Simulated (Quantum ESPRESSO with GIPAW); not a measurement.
# Solid-state NMR of CaF2 by GIPAW

Wanted: NMR shieldings for each site of CaF2.

Main program and level: Quantum ESPRESSO with GIPAW 8.0dev (patched build); DFT, PBEsol, plane-wave PAW (pslibrary 1.0.0 recipes), scalar-relativistic, GIPAW; a patched development version of the program.

### Step 1. The structure

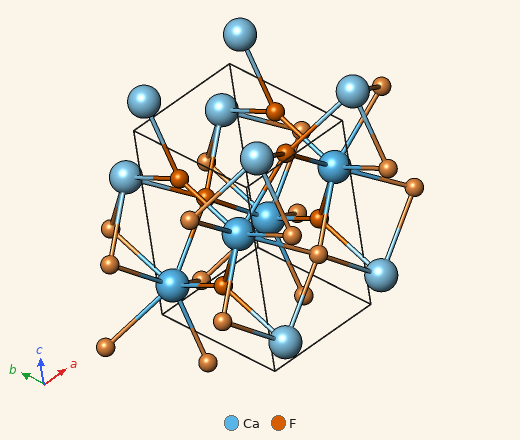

Start, viewed from a free direction; calcium blue, fluorine orange. Some periodic images of atoms are drawn too.

Structure file:

```cif
data_structure
_symmetry_space_group_name_H-M 'P 1'
_symmetry_Int_Tables_number 1
_cell_length_a 3.5325
_cell_length_b 4.1674
_cell_length_c 5.9778
_cell_angle_alpha 90.000
_cell_angle_beta 90.000
_cell_angle_gamma 90.000
_cell_volume 88.00
loop_
_atom_site_label
_atom_site_type_symbol
_atom_site_fract_x
_atom_site_fract_y
_atom_site_fract_z
_atom_site_occupancy
Ca1 Ca 0.00000 0.85622 0.20265 1
Ca2 Ca 0.00000 0.14378 0.70265 1
F3 F 0.50000 0.91821 0.47852 1
F4 F 0.00000 0.36838 0.35183 1
F5 F 0.00000 0.63162 0.85183 1
F6 F 0.50000 0.08179 0.97852 1
```

The cell is a computed entry of the Materials Project; it need not be the form that is stable at ambient conditions.

This structure had its atoms relaxed beforehand (DFT, PBEsol, plane-wave PAW (pslibrary 1.0.0 recipes), Quantum ESPRESSO with GIPAW), starting from the database entry, since shieldings follow bond lengths closely.

### Step 2. Ground state

GIPAW is a response on top of the ground state, so the wavefunctions come first. Their errors pass straight into the induced current, hence the tight threshold. No empty states are asked for: the response is solved without them. The mesh has a spacing of 0.36 Å⁻¹ at most. The PAW files were made with ld1.x from the pslibrary 1.0.0 recipes, with GIPAW reconstruction switched on (the recipe of F slightly mended, as the packaged one fails to give a sound file).

scf.in reads:

```
&control
  calculation = 'scf'
  prefix = 'x'
  outdir = './tmp/'
  pseudo_dir = './'
/
&system
  ibrav = 0
  nat = 6
  ntyp = 2
  ecutwfc = 55
  ecutrho = 330
  nbnd = 24
/
&electrons
  conv_thr = 1.0d-10
  mixing_beta = 0.7
  electron_maxstep = 100
/
ATOMIC_SPECIES
  Ca 40.078 Ca.pbesol-spn-kjpaw_psl.1.0.0-gipaw.UPF
  F 18.998 F.pbesol-n-kjpaw_psl.1.0.0-gipaw.UPF
CELL_PARAMETERS angstrom
  3.53250200 0.00000000 0.00000000
  0.00000000 4.16743900 0.00000000
  0.00000000 0.00000000 5.97777800
ATOMIC_POSITIONS crystal
  Ca 0.00000000 0.85621966 0.20264561
  Ca 0.00000000 0.14378034 0.70264561
  F 0.50000000 0.91820523 0.47852117
  F 0.00000000 0.36838136 0.35183322
  F 0.00000000 0.63161864 0.85183322
  F 0.50000000 0.08179477 0.97852117
K_POINTS automatic
  5 5 3 0 0 0
```

On the command line:

```
$ mpirun -np 4 pw.x -nk 4 -in scf.in > scf.out
```

The log of the run:

```text
using ibrav=0 with symmetry is DISCOURAGED, use correct ibrav instead

     bravais-lattice index     =            0
     lattice parameter (alat)  =       6.6755  a.u.
     unit-cell volume          =     593.8654 (a.u.)^3
     number of atoms/cell      =            6
     number of atomic types    =            2
     number of electrons       =        48.00
     number of Kohn-Sham states=           24
     kinetic-energy cutoff     =      55.0000  Ry
     charge density cutoff     =     330.0000  Ry
     scf convergence threshold =      1.0E-10
     mixing beta               =       0.7000
     number of iterations used =            8  plain     mixing
     Exchange-correlation= SLA-PW-PSX-PSC
                           (   1   4  10   8   0   0   0)
[...]
Ca               10.00    40.07800     Ca( 1.00)
     F                 7.00    18.99800     F ( 1.00)

      4 Sym. Ops. (no inversion) found ( 2 have fractional translation)
[...]
number of k points=    18
[...]
Dense  grid:    60107 G-vectors     FFT dimensions: (  40,  45,  72)

     Smooth grid:    32779 G-vectors     FFT dimensions: (  32,  40,  54)

     Check: negative core charge=   -0.000003

     Initial potential from superposition of free atoms

     starting charge      47.9908, renormalised to      48.0000
     Starting wfcs are   32 randomized atomic wfcs

     Self-consistent Calculation

     iteration #  1     ecut=    55.00 Ry     beta= 0.70
     Davidson diagonalization with overlap
     ethr =  1.00E-02,  avg # of iterations =  1.4

     total energy              =    -499.06653865 Ry
     estimated scf accuracy    <       0.88440776 Ry

     iteration #  2     ecut=    55.00 Ry     beta= 0.70
     Davidson diagonalization with overlap
     ethr =  1.84E-03,  avg # of iterations =  6.7

     total energy              =    -499.42460093 Ry
     estimated scf accuracy    <       1.27186707 Ry

     iteration #  3     ecut=    55.00 Ry     beta= 0.70
     Davidson diagonalization with overlap
     ethr =  1.84E-03,  avg # of iterations =  2.2

     total energy              =    -499.54829010 Ry
     estimated scf accuracy    <       0.09402446 Ry

[...]
total energy              =    -499.66275994 Ry
[...]
iteration # 19     ecut=    55.00 Ry     beta= 0.70
     Davidson diagonalization with overlap
     ethr =  3.53E-12,  avg # of iterations =  4.8

     total energy              =    -499.66275994 Ry
     estimated scf accuracy    <          1.5E-10 Ry

     iteration # 20     ecut=    55.00 Ry     beta= 0.70
     Davidson diagonalization with overlap
     ethr =  3.05E-13,  avg # of iterations =  5.9

     End of self-consistent calculation
     [one-electron energies left out]

!    total energy              =    -499.66275994 Ry
     total all-electron energy =     -3515.988117 Ry
     estimated scf accuracy    <          7.2E-12 Ry

     The total energy is the sum of the following terms:
     one-electron contribution =    -145.01069253 Ry
     hartree contribution      =      97.93729087 Ry
     xc contribution           =     -62.08285210 Ry
     ewald contribution        =    -230.86222376 Ry
     one-center paw contrib.   =    -159.64428241 Ry

     convergence has been achieved in  20 iterations
[...]
JOB DONE.
```

It took 27 s on 4 MPI ranks of Arm Neoverse V2, shared host; peak memory 0.62 GiB.

It converged in 20 cycles to an estimated accuracy of 7e-12 Ry, on 18 irreducible k-points.

### Step 3. GIPAW: job nmr

A uniform field breaks periodicity, so gipaw.x applies it as a wave of small q and takes the limit. It solves for the first-order states, builds the induced current and gets the field at each nucleus by Biot–Savart; the PAW spheres add what the smooth waves miss near the nuclei. pawproj makes the reconstruction use the PAW data sets' own projectors.

nmr.in reads:

```
&inputgipaw
  job = 'nmr'
  prefix = 'x'
  tmp_dir = './tmp/'
  restart_mode = 'from_scratch'
  verbosity = 'low'
  q_gipaw = 0.01
  spline_ps = .true.
  conv_threshold = 1.0d-11
  use_nmr_macroscopic_shape = .false.
  pawproj(1) = .true.
  pawproj(2) = .true.
/
```

On the command line:

```
$ mpirun -np 4 gipaw.x -in nmr.in > nmr.out
```

The log of the run:

```text
[banner, memory and clock lines left out]
[a note of our patched build left out]

     Parallelizing q-star over 1 images

     IMPORTANT: XC functional enforced from input :
     Exchange-correlation= PBESOL
                           (   1   4  10   8   0   0   0)
     Any further DFT definition will be discarded
     Please, verify this is what you really want

     Check: negative core charge=   -0.000003
[...]
projs nearly linearly dependent: l=0  n1,n2= 1, 2  s=  0.99168239
[...]
alpha_pv=     73.0878 eV

     spline_ps is .false., expect some extrapolation errors

     q-space interpolation up to    66.00 Rydberg

     GIPAW job: nmr
     NMR macroscopic correction: no
[...]
Computing the magnetic susceptibility     isolve=0    ethr=  0.1000E-10
     Starting from scratch
     k-point #    1 of    18      pool #  1    cpu time:       0.7
[...]
End of magnetic susceptibility calculation

     f-sum rule (1st term):
           -43.5937          0.0000          0.0000
             0.0000        -43.5644          0.0000
             0.0000          0.0000        -43.5852

     f-sum rule (2nd term):
            -2.0067          0.0000          0.0000
             0.0000         -2.0360          0.0000
             0.0000          0.0000         -2.0152

     f-sum rule (should be   -45.5915):
           -45.6003          0.0000          0.0000
             0.0000        -45.6005          0.0000
             0.0000          0.0000        -45.6005

[... susceptibilities left out ...]
     Contributions to the NMR chemical shifts: -------------------------------

     Macroscopic shape contribution in ppm:                    0.00
             0.0000          0.0000          0.0000
             0.0000          0.0000          0.0000
             0.0000          0.0000          0.0000

     Core contribution in ppm:

     Atom  1  Ca  pos: (  0.000000  1.010118  0.342921)  core sigma:        1264.01
     Atom  2  Ca  pos: (  0.000000  0.169624  1.189032)  core sigma:        1264.01
     Atom  3  F   pos: (  0.500000  1.083245  0.809764)  core sigma:         305.83
     Atom  4  F   pos: (  0.000000  0.434595  0.595380)  core sigma:         305.83
     Atom  5  F   pos: (  0.000000  0.745147  1.441491)  core sigma:         305.83
     Atom  6  F   pos: (  0.500000  0.096497  1.655875)  core sigma:         305.83

     Bare contribution in ppm:

     Atom  1  Ca  pos: (  0.000000  1.010118  0.342921)  bare sigma:         103.01
[...]
Atom  2  Ca  pos: (  0.000000  0.169624  1.189032)  bare sigma:         103.01
[...]
Atom  3  F   pos: (  0.500000  1.083245  0.809764)  bare sigma:          73.31
[...]
Atom  4  F   pos: (  0.000000  0.434595  0.595380)  bare sigma:          65.92
[...]
Atom  5  F   pos: (  0.000000  0.745147  1.441491)  bare sigma:          65.92
[...]
Atom  6  F   pos: (  0.500000  0.096497  1.655875)  bare sigma:          73.31
[...]
Diamagnetic contribution in ppm:

     Atom  1  Ca  pos: (  0.000000  1.010118  0.342921)  dia sigma:          -3.46
[...]
Atom  2  Ca  pos: (  0.000000  0.169624  1.189032)  dia sigma:          -3.46
[...]
Atom  3  F   pos: (  0.500000  1.083245  0.809764)  dia sigma:          43.05
[...]
Atom  4  F   pos: (  0.000000  0.434595  0.595380)  dia sigma:          43.16
[...]
Atom  5  F   pos: (  0.000000  0.745147  1.441491)  dia sigma:          43.16
[...]
Atom  6  F   pos: (  0.500000  0.096497  1.655875)  dia sigma:          43.05
[...]
Paramagnetic contribution in ppm:

     Atom  1  Ca  pos: (  0.000000  1.010118  0.342921)  para sigma:        -514.26
[...]
Atom  2  Ca  pos: (  0.000000  0.169624  1.189032)  para sigma:        -514.26
[...]
Atom  3  F   pos: (  0.500000  1.083245  0.809764)  para sigma:         101.99
[...]
Atom  4  F   pos: (  0.000000  0.434595  0.595380)  para sigma:          68.30
[...]
Atom  5  F   pos: (  0.000000  0.745147  1.441491)  para sigma:          68.30
[...]
Atom  6  F   pos: (  0.500000  0.096497  1.655875)  para sigma:         101.99
[...]
Paramagnetic US occ-occ contribution in ppm:

     Atom  1  Ca  pos: (  0.000000  1.010118  0.342921)  para_oo sigma:          -3.30
[...]
Atom  2  Ca  pos: (  0.000000  0.169624  1.189032)  para_oo sigma:          -3.30
[...]
Atom  3  F   pos: (  0.500000  1.083245  0.809764)  para_oo sigma:           1.02
[...]
Atom  4  F   pos: (  0.000000  0.434595  0.595380)  para_oo sigma:           1.34
[...]
Atom  5  F   pos: (  0.000000  0.745147  1.441491)  para_oo sigma:           1.34
[...]
Atom  6  F   pos: (  0.500000  0.096497  1.655875)  para_oo sigma:           1.02
[...]
Paramagnetic US L_R Q_R contribution in ppm:

     Atom  1  Ca  pos: (  0.000000  1.010118  0.342921)  para_lq sigma:         260.98
[...]
Atom  2  Ca  pos: (  0.000000  0.169624  1.189032)  para_lq sigma:         260.98
[...]
Atom  3  F   pos: (  0.500000  1.083245  0.809764)  para_lq sigma:        -319.79
[...]
Atom  4  F   pos: (  0.000000  0.434595  0.595380)  para_lq sigma:        -318.68
[...]
Atom  5  F   pos: (  0.000000  0.745147  1.441491)  para_lq sigma:        -318.68
[...]
Atom  6  F   pos: (  0.500000  0.096497  1.655875)  para_lq sigma:        -319.79
[...]
Total NMR chemical shifts in ppm: ---------------------------------------
     (adopting the Simpson convention for anisotropy and asymmetry)-----------

     Atom  1  Ca  pos: (  0.000000  1.010118  0.342921)  Total sigma:        1106.97
          1076.4309          0.0000         -0.0000
             0.0000       1119.6768         -7.3073
             0.0000         -8.4412       1124.8147

     Ca      1    anisotropy:    -45.81    eta:    0.5424
[...]
Atom  2  Ca  pos: (  0.000000  0.169624  1.189032)  Total sigma:        1106.97
[... its tensor is left out ...]
     Atom  3  F   pos: (  0.500000  1.083245  0.809764)  Total sigma:         205.41
           276.2403          0.0000          0.0000
             0.0000        132.9818         55.2766
             0.0000         52.4551        206.9939

     F       3    anisotropy:   -151.16    eta:    0.4059
[...]
Atom  4  F   pos: (  0.000000  0.434595  0.595380)  Total sigma:         165.85
            76.2479          0.0000         -0.0000
             0.0000        264.6781        -64.0620
             0.0000        -60.7010        156.6367

     F       4    anisotropy:    190.99    eta:    0.4075
[...]
Atom  5  F   pos: (  0.000000  0.745147  1.441491)  Total sigma:         165.85
[... its tensor is left out ...]
     Atom  6  F   pos: (  0.500000  0.096497  1.655875)  Total sigma:         205.41
[... its tensor is left out ...]
```

It took 2.9 min on 4 MPI ranks; peak memory 0.36 GiB; 12 min of CPU time.

The f-sum rule is met to 0.0090 of 45.6 (0.02 %). Converged shieldings require that this miss be small, but a small miss does not prove them.

From the symmetric part of each tensor, with principal values σ11 ≤ σ22 ≤ σ33: σ_iso is their mean, the span is σ33 − σ11 and the skew 3(σ_iso − σ22)/span. (gipaw.x prints an anisotropy in another convention.)

| site | atom no. | atoms in cell | σ_iso (ppm) | span (ppm) | skew |
| --- | --- | --- | --- | --- | --- |
| Ca | 1 | 2 | 1107 | 54 | -0.39 |
| F(1) | 3 | 2 | 205.4 | 171.6 | -0.52 |
| F(2) | 4 | 2 | 165.9 | 216.9 | 0.52 |

The macroscopic shape term is switched off. For a spherical sample the valence susceptibility of this run would add about 7 ppm to every site, a rough estimate, since the susceptibility converges slowly and lacks part of the PAW terms. Differences within the crystal don't depend on it, but shieldings of different compounds can't be compared to better than a few ppm without it.

In this run the largest span is that of F(2) (site symmetry m), with principal values 76.2, 128.1 and 293.2 ppm.

43Ca also has a quadrupolar coupling here. It is not given: on PAW files the efg job of this gipaw.x leaves out the augmentation charge of neighbouring atoms and can miss by tens of per cent.

### Step 4. NMR parameters by site

Covalently bonded atoms count as neighbours within 1.18 times the sum of their radii. Otherwise a cation's neighbours lie within 1.2 times its shortest bond (1.3 for large cations, each anion's radius taken off where they differ), and an anion's are the cations that count it.

| site | atom no. | atoms in cell | surroundings | bonds (Å) | σ_iso (ppm) |
| --- | --- | --- | --- | --- | --- |
| Ca | 1 | 2 | CaF7 | 2.22 to 2.43 | 1107 |
| F(1) | 3 | 2 | bound to Ca4 | 2.41 to 2.43 | 205.4 |
| F(2) | 4 | 2 | bound to Ca3 | 2.22 to 2.31 | 165.9 |

By surroundings the F shieldings are 3-coordinate: 165.9; 4-coordinate: 205.4 ppm.

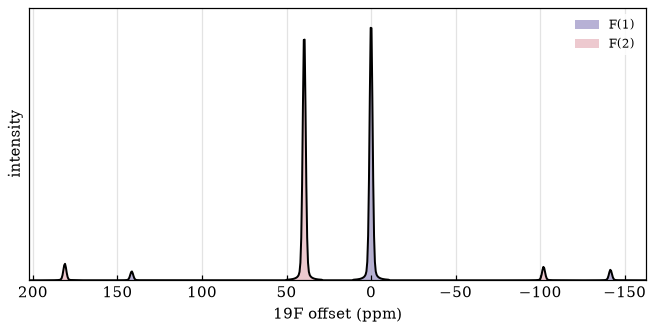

Simulated spectrum: 19F MAS at 40 kHz, 7.05 T (282.5 MHz), lines broadened by 2 ppm; the axis counts ppm from the isotropic position of F(1), as −Δσ; rigid lattice, with dipolar and J couplings left out. Lines over 1.5 % of the strongest (ppm: area): 181.1: 0.06, 141.6: 0.03, 39.6: 0.95, 0.0: 1.00, -102.0: 0.05, -141.6: 0.04. Spinning sidebands lie 141.6 ppm apart.

At this broadening the 2 isotropic lines are resolved; in a real sample the residual dipolar coupling among these abundant spins may hide that.

### Step 5. Outcome

| Item | Value |
| --- | --- |
| 19F shielding without shape term | 165.9, 205.4 ppm |
| 43Ca shielding without shape term | 1107 ppm |

**Reading.** 19F has 2 sites, in the ratio 1:1: F(2) (bound to Ca3) at a shielding of 165.9 and F(1) (bound to Ca4) at a shielding of 205.4 ppm, shape term left out. A shift needs a reference, δ = σ_ref − σ, fixed on measured compounds; for 19F of this kind at this level too few were at hand, or they scattered too widely about a line, so none is given. No sound run at another cutoff or mesh is at hand, so convergence rests on the f-sum rule and on experience with these files. Semilocal functionals place the empty 3d states of Ca too low, which is known to deshield neighbouring F too much. This build of gipaw.x prints that it is not audited and that its numbers are no references by themselves. It also reports spline_ps as false although the input sets it; why was not traced.

[Banner, clock, file and message-heading lines were taken out of the pw.x and gipaw.x logs.]

[Logs are printed without paths, hosts, clocks, repeated set-up lines and the standing remarks that a program may print on its own settings, such as how far it seeks lower states.]

[Hosts, paths, dates, database ids (printed as entryN), source tags and the programs' standing remarks are cut or masked in the printed files.]

[Where no reference line passes its bar on scatter, no shift is given, so a measured shift of this compound may stand uncompared.]
